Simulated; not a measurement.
## Elastic-constant calculation, with input and output: ZrBr (part 1 of 2)

- system: ZrBr (R-3m, 4 atoms in the cell)
- method: DFT, PBEsol, PAW with the program's default frozen-core files, scalar-relativistic; elastic constants from stresses of strained cells, no spin polarisation

The structure derives from an entry of the Crystallography Open Database. It belongs to a series of runs on one base structure; here: ions clamped, PAW files.

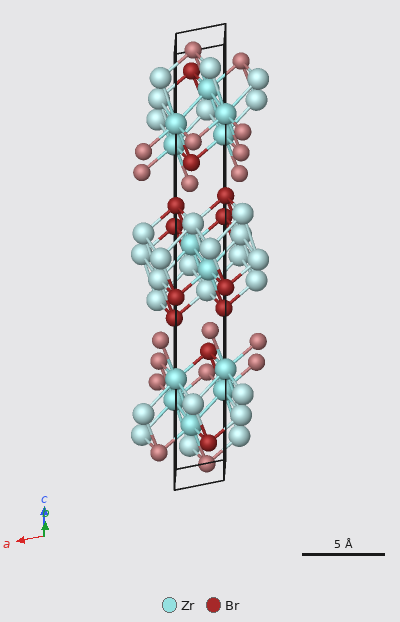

Figure 1. The input geometry (ball-and-stick view of the cell 3 times as large as that of the calculation, set on its symmetry axes, seen at an oblique angle; neighbours outside the cell are drawn fainter). An atom can appear more than once, as a periodic image. Near neighbours in the periodic cell (some may lie outside the picture): Zr has 3 Br at 2.74 Å and 3 Zr at 3.08 Å; Br has 3 Zr at 2.74 Å.

Input file:
```yaml
crystal:
  lattice:
    - [1.73707840382, 1.00290268405, 9.63970911505]
    - [-1.73707840382, 1.00290268405, 9.63970911505]
    - [0.0, -2.0058053681, 9.63970911505]
  atoms:
    - { symbol: Zr, position: [0.207187484869, 0.207187484869, 0.207187484869] }
    - { symbol: Zr, position: [0.792812515131, 0.792812515131, 0.792812515131] }
    - { symbol: Br, position: [0.39481812752, 0.39481812752, 0.39481812752] }
    - { symbol: Br, position: [0.60518187248, 0.60518187248, 0.60518187248] }
kpoints:
  mp_grid: { grid: [12, 12, 12] }
scf:
  occupations: { method: fermi_dirac, width: 0.1 }
hamiltonian:
  xc: pbesol
  pseudopotentials: { kind: paw }
elastic:
  mode: clamped_ion
  stencil: two_point
  amplitude: 0.003
```

Command:
```bash
dft run input.yaml --threads 2 --pin off --max-ram 5120MiB --backend cpu --events-out ev --progress --plain --runs-dir out
```

Output:
```
Engine: dft, x86_64-unknown-linux-gnu
Pseudopotentials: kind: paw
Pseudopotential: Zr, paw, valence charge 12, recommended cutoff 420 eV (normal), Zr.paw
Pseudopotential: Br, paw, valence charge 7, recommended cutoff 420 eV (normal), Br.paw
Functional definition: PBEsol
  exchange = pbesol_x
  correlation = pbesol_c
Crystal: 4 atoms, lattice volume = 100.761 Å³
Basis set: ecut = 420 eV, 1971 PW (Γ)
Bands: 23, of which v1, the nominal top of the filled ones, is band 19 counted from 1 (18 counted from 0)
Symmetry: 12 space group operations
Space group: R-3m (ITA 166), of the structure as read, at distance tolerance 4.7e-5 Å
k-points: 189 of 1728
Non-local potential: Zr, projectors of the file, l = 0: 3, l = 1: 2, l = 2: 2, l = 3: 2
Non-local potential: Br, projectors of the file, l = 0: 2, l = 1: 2, l = 2: 2
PAW form: soft (Blöchl's): semilocal exchange-correlation on the pseudo side does not see the compensation charge
PAW frozen core: Zr, regenerated for the run's functional, and the local potential with it (the file was generated under x = pbe(κ = 0.804, μ = 0.2195149727645171), c = pbe(β = 0.06672455060314922))
PAW frozen core: Br, regenerated for the run's functional, and the local potential with it (the file was generated under x = pbe(κ = 0.804, μ = 0.2195149727645171), c = pbe(β = 0.06672455060314922))
PAW one-centre angular grid: Zr, 590 points (default); XC on 64 Gauss nodes
PAW one-centre angular grid: Br, 110 points (default); XC on 64 Gauss nodes
Initial density: superposition of atomic densities (neutral atoms: chi_scale 0, normalization atom), corrected by the library's trained network
Initial wavefunctions: pseudopotential atomic-orbital guess
Functional: x = pbesol(κ = 0.804, μ = 0.12345679012345678), c = pbesol(β = 0.046)
SCF iter   1: F=—  HF=-13734.414566 eV  |F-HF|=—  |Δ(HF+E_count)|=         —  Δρ=3.87e-3  dr2=1.21e-2  ethr=1.77e-3  ⟨swp⟩=6.0  Hψ=21174  notcnv=0
preconditioner: auto → LDOS  [metal: Δε(μ)=0.292 eV  Ē_g=7.599 eV  σ=0.100 eV  W_gap=0.49  n_scr=24 (ndim 8)  ℏωp=17.4 eV  f_vac=0.049  D(μ)=0.84/eV (n_scr^D=2)  β→1.0]
SCF iter   2: F=—  HF=-13734.422729 eV  |F-HF|=—  |Δ(HF+E_count)|=   8.16e-3  Δρ=2.33e-3  dr2=3.15e-2  ethr=3.19e-5  ⟨swp⟩=2.4  Hψ=9440  notcnv=0
SCF iter   3: F=—  HF=-13734.418461 eV  |F-HF|=—  |Δ(HF+E_count)|=   4.27e-3  Δρ=1.02e-3  dr2=7.62e-3  ethr=3.19e-5  ⟨swp⟩=2.0  Hψ=6595  notcnv=0
SCF iter   4: F=—  HF=-13734.417216 eV  |F-HF|=—  |Δ(HF+E_count)|=   1.24e-3  Δρ=2.72e-4  dr2=3.77e-4  ethr=2.00e-5  ⟨swp⟩=2.0  Hψ=5580  notcnv=0
SCF iter   5: F=—  HF=-13734.417153 eV  |F-HF|=—  |Δ(HF+E_count)|=   6.31e-5  Δρ=3.82e-5  dr2=6.04e-6  ethr=9.92e-7  ⟨swp⟩=2.0  Hψ=5880  notcnv=0
SCF iter   6: F=—  HF=-13734.417154 eV  |F-HF|=—  |Δ(HF+E_count)|=   1.46e-6  Δρ=7.26e-6  dr2=4.63e-8  ethr=1.59e-8  ⟨swp⟩=2.0  Hψ=6303  notcnv=0
SCF iter   7: F=—  HF=-13734.417239 eV  |F-HF|=—  |Δ(HF+E_count)|=   8.46e-5  Δρ=2.44e-6  dr2=1.03e-8  ethr=1.22e-10  ⟨swp⟩=2.3  Hψ=8440  notcnv=0
SCF iter   8: F=—  HF=-13734.417239 eV  |F-HF|=—  |Δ(HF+E_count)|=  2.44e-10  Δρ=6.53e-7  dr2=5.61e-10  ethr=2.71e-11  ⟨swp⟩=2.0  Hψ=7188  notcnv=0
SCF iter   9: F=—  HF=-13734.417239 eV  |F-HF|=—  |Δ(HF+E_count)|=  7.46e-11  Δρ=1.26e-7  dr2=2.58e-11  ethr=1.48e-12  ⟨swp⟩=2.0  Hψ=7333  notcnv=0
SCF iter  10: F=—  HF=-13734.417239 eV  |F-HF|=—  |Δ(HF+E_count)|=  1.82e-12  Δρ=3.47e-8  dr2=2.50e-12  ethr=6.79e-14 (applied; sched 1.00e-12)  ⟨swp⟩=2.3  Hψ=7061  notcnv=0
SCF iter  11: F=-13734.417239 eV  HF=-13734.417239 eV  |F-HF|=3.64e-12  |Δ(HF+E_count)|=  1.82e-12  Δρ=3.12e-9  dr2=1.11e-14  ethr=1.00e-12  ⟨swp⟩=3.9  Hψ=20753  notcnv=0
the search or the solves at the SCF's close seem to have found levels that the self-consistency loop had missed (the run counts 3). By its estimate they hold under 1e-12 electrons; where the run keeps them, the occupations were computed again with them
SCF 1 converged in 11 iterations: F = -13734.417239 eV  dr2 = 1.11e-14
  greatest PAW one-centre occupation: 0.996 electrons in one spin orbital (limit 2), on the Zr atom at site 1 (counted from 0), in its partial waves of l = 0
Crystal: 4 atoms, lattice volume = 100.459 Å³
Basis set: ecut = 420 eV, 1963 PW (Γ)
Symmetry: 4 space group operations
k-points: 476 of 1728
Initial density: handed on by an earlier stage of this run
Initial wavefunctions: those handed on with the density
iter 1 solved again at ethr=5.37e-6 eV; its pass at ethr=3.10e-3 eV (dr2=2.04e-3 eV) is discarded
SCF iter   1: F=—  HF=-13734.417202 eV  |F-HF|=—  |Δ(HF+E_count)|=         —  Δρ=4.53e-4  dr2=2.04e-3  ethr=5.37e-6  ⟨swp⟩=2.4  Hψ=63418  notcnv=0
preconditioner: auto → LDOS  [metal: Δε(μ)=0.268 eV  Ē_g=7.618 eV  σ=0.100 eV  W_gap=0.45  n_scr=24 (ndim 8)  ℏωp=17.4 eV  f_vac=0.046  D(μ)=0.85/eV (n_scr^D=2)  β→1.0]
SCF iter   2: F=—  HF=-13734.418515 eV  |F-HF|=—  |Δ(HF+E_count)|=   1.31e-3  Δρ=1.12e-3  dr2=9.96e-3  ethr=5.37e-6  ⟨swp⟩=2.6  Hψ=20602  notcnv=0  recentre
SCF iter   3: F=—  HF=-13734.416861 eV  |F-HF|=—  |Δ(HF+E_count)|=   1.65e-3  Δρ=6.64e-5  dr2=2.48e-5  ethr=5.37e-6  ⟨swp⟩=2.0  Hψ=16074  notcnv=0
SCF iter   4: F=—  HF=-13734.416858 eV  |F-HF|=—  |Δ(HF+E_count)|=   3.40e-6  Δρ=2.04e-5  dr2=4.91e-7  ethr=6.52e-8  ⟨swp⟩=2.0  Hψ=16354  notcnv=0
SCF iter   5: F=—  HF=-13734.416885 eV  |F-HF|=—  |Δ(HF+E_count)|=   2.74e-5  Δρ=5.60e-6  dr2=2.48e-8  ethr=1.29e-9  ⟨swp⟩=2.0  Hψ=17330  notcnv=0
SCF iter   6: F=—  HF=-13734.416885 eV  |F-HF|=—  |Δ(HF+E_count)|=   3.44e-9  Δρ=1.14e-6  dr2=1.31e-9  ethr=6.52e-11  ⟨swp⟩=2.0  Hψ=15676  notcnv=0
SCF iter   7: F=—  HF=-13734.416885 eV  |F-HF|=—  |Δ(HF+E_count)|=  1.84e-10  Δρ=3.12e-7  dr2=5.26e-11  ethr=3.46e-12  ⟨swp⟩=2.2  Hψ=16665  notcnv=0
SCF iter   8: F=—  HF=-13734.416885 eV  |F-HF|=—  |Δ(HF+E_count)|=  2.91e-11  Δρ=7.52e-8  dr2=4.61e-12  ethr=1.38e-13 (applied; sched 1.00e-12)  ⟨swp⟩=2.5  Hψ=21250  notcnv=0
SCF iter   9: F=—  HF=-13734.416885 eV  |F-HF|=—  |Δ(HF+E_count)|=  1.82e-12  Δρ=1.50e-8  dr2=1.20e-13  ethr=1.21e-14 (applied; sched 1.00e-12)  ⟨swp⟩=2.2  Hψ=16063  notcnv=0
SCF iter  10: F=-13734.416885 eV  HF=-13734.416885 eV  |F-HF|=1.82e-12  |Δ(HF+E_count)|=  3.64e-12  Δρ=2.56e-9  dr2=6.15e-15  ethr=1.00e-12  ⟨swp⟩=4.6  Hψ=38754  notcnv=0
SCF 2 converged in 10 iterations: F = -13734.416885 eV  dr2 = 6.15e-15
Crystal: 4 atoms, lattice volume = 101.063 Å³
iter 1 solved again at ethr=2.22e-10 eV; its pass at ethr=3.10e-3 eV (dr2=8.45e-8 eV) is discarded
SCF iter   1: F=—  HF=-13734.416890 eV  |F-HF|=—  |Δ(HF+E_count)|=         —  Δρ=6.90e-6  dr2=8.46e-8  ethr=2.22e-10  ⟨swp⟩=3.3  Hψ=70151  notcnv=0
preconditioner: auto → LDOS  [metal: Δε(μ)=0.278 eV  Ē_g=7.618 eV  σ=0.100 eV  W_gap=0.46  n_scr=24 (ndim 8)  ℏωp=17.3 eV  f_vac=0.047  D(μ)=0.84/eV (n_scr^D=2)  β→1.0]
SCF iter   2: F=—  HF=-13734.416890 eV  |F-HF|=—  |Δ(HF+E_count)|=   3.31e-7  Δρ=6.34e-6  dr2=3.28e-7  ethr=2.22e-10  ⟨swp⟩=2.1  Hψ=18868  notcnv=0  recentre
SCF iter   3: F=—  HF=-13734.416890 eV  |F-HF|=—  |Δ(HF+E_count)|=   6.67e-8  Δρ=1.47e-6  dr2=4.15e-9  ethr=2.22e-10  ⟨swp⟩=2.0  Hψ=16128  notcnv=0
SCF iter   4: F=—  HF=-13734.416890 eV  |F-HF|=—  |Δ(HF+E_count)|=   1.09e-8  Δρ=3.64e-7  dr2=5.00e-11  ethr=1.09e-11  ⟨swp⟩=2.0  Hψ=15466  notcnv=0
SCF iter   5: F=—  HF=-13734.416890 eV  |F-HF|=—  |Δ(HF+E_count)|=  7.42e-10  Δρ=6.99e-8  dr2=3.46e-12  ethr=1.32e-13 (applied; sched 1.00e-12)  ⟨swp⟩=2.2  Hψ=19879  notcnv=0
SCF iter   6: F=—  HF=-13734.416890 eV  |F-HF|=—  |Δ(HF+E_count)|=  1.46e-11  Δρ=1.59e-8  dr2=1.21e-13  ethr=9.10e-15 (applied; sched 1.00e-12)  ⟨swp⟩=2.2  Hψ=19371  notcnv=0
SCF iter   7: F=-13734.416890 eV  HF=-13734.416890 eV  |F-HF|=1.82e-12  |Δ(HF+E_count)|=  5.46e-12  Δρ=5.31e-9  dr2=8.78e-15  ethr=1.00e-12  ⟨swp⟩=4.9  Hψ=38388  notcnv=0
SCF 3 converged in 7 iterations: F = -13734.416890 eV  dr2 = 8.78e-15
Basis set: ecut = 420 eV, 1959 PW (Γ)
iter 1 solved again at ethr=8.43e-6 eV; its pass at ethr=3.10e-3 eV (dr2=3.20e-3 eV) is discarded
SCF iter   1: F=—  HF=-13734.417241 eV  |F-HF|=—  |Δ(HF+E_count)|=         —  Δρ=5.59e-4  dr2=3.33e-3  ethr=8.43e-6  ⟨swp⟩=2.0  Hψ=24442  notcnv=0
preconditioner: auto → LDOS  [metal: Δε(μ)=0.292 eV  Ē_g=7.621 eV  σ=0.100 eV  W_gap=0.47  n_scr=24 (ndim 8)  ℏωp=17.4 eV  f_vac=0.045  D(μ)=0.83/eV (n_scr^D=2)  β→1.0]
SCF iter   2: F=—  HF=-13734.419353 eV  |F-HF|=—  |Δ(HF+E_count)|=   2.11e-3  Δρ=1.43e-3  dr2=1.61e-2  ethr=8.43e-6  ⟨swp⟩=2.0  Hψ=7371  notcnv=0  recentre
SCF iter   3: F=—  HF=-13734.416705 eV  |F-HF|=—  |Δ(HF+E_count)|=   2.65e-3  Δρ=7.38e-5  dr2=1.68e-5  ethr=8.43e-6  ⟨swp⟩=2.0  Hψ=6386  notcnv=0
SCF iter   4: F=—  HF=-13734.416699 eV  |F-HF|=—  |Δ(HF+E_count)|=   6.02e-6  Δρ=2.74e-5  dr2=9.12e-7  ethr=4.43e-8  ⟨swp⟩=2.0  Hψ=7365  notcnv=0
SCF iter   5: F=—  HF=-13734.416787 eV  |F-HF|=—  |Δ(HF+E_count)|=   8.78e-5  Δρ=6.76e-6  dr2=2.67e-8  ethr=2.40e-9  ⟨swp⟩=2.2  Hψ=7140  notcnv=0
SCF iter   6: F=—  HF=-13734.416787 eV  |F-HF|=—  |Δ(HF+E_count)|=   1.25e-8  Δρ=1.23e-6  dr2=1.41e-9  ethr=7.04e-11  ⟨swp⟩=2.2  Hψ=7084  notcnv=0
SCF iter   7: F=—  HF=-13734.416787 eV  |F-HF|=—  |Δ(HF+E_count)|=  4.09e-10  Δρ=2.53e-7  dr2=2.59e-11  ethr=3.70e-12  ⟨swp⟩=2.1  Hψ=6421  notcnv=0
SCF iter   8: F=—  HF=-13734.416787 eV  |F-HF|=—  |Δ(HF+E_count)|=  2.73e-11  Δρ=4.29e-8  dr2=2.24e-12  ethr=6.81e-14 (applied; sched 1.00e-12)  ⟨swp⟩=2.2  Hψ=8351  notcnv=0
SCF iter   9: F=-13734.416787 eV  HF=-13734.416787 eV  |F-HF|=1.82e-12  |Δ(HF+E_count)|=  1.82e-12  Δρ=1.22e-8  dr2=9.29e-14  ethr=1.00e-12  ⟨swp⟩=3.6  Hψ=20308  notcnv=0
SCF 4 converged in 9 iterations: F = -13734.416787 eV  dr2 = 9.29e-14
iter 1 solved again at ethr=3.50e-10 eV; its pass at ethr=3.10e-3 eV (dr2=1.33e-7 eV) is discarded
```

Run time: the PBEsol elastic-constant run behind this (4 atoms in its input) needed 78 s of wall time on 2 threads of AMD EPYC 9R45 (Zen 5), with a peak memory of 1.4 GiB. The host was shared, so the time is rough. The program was a development build.
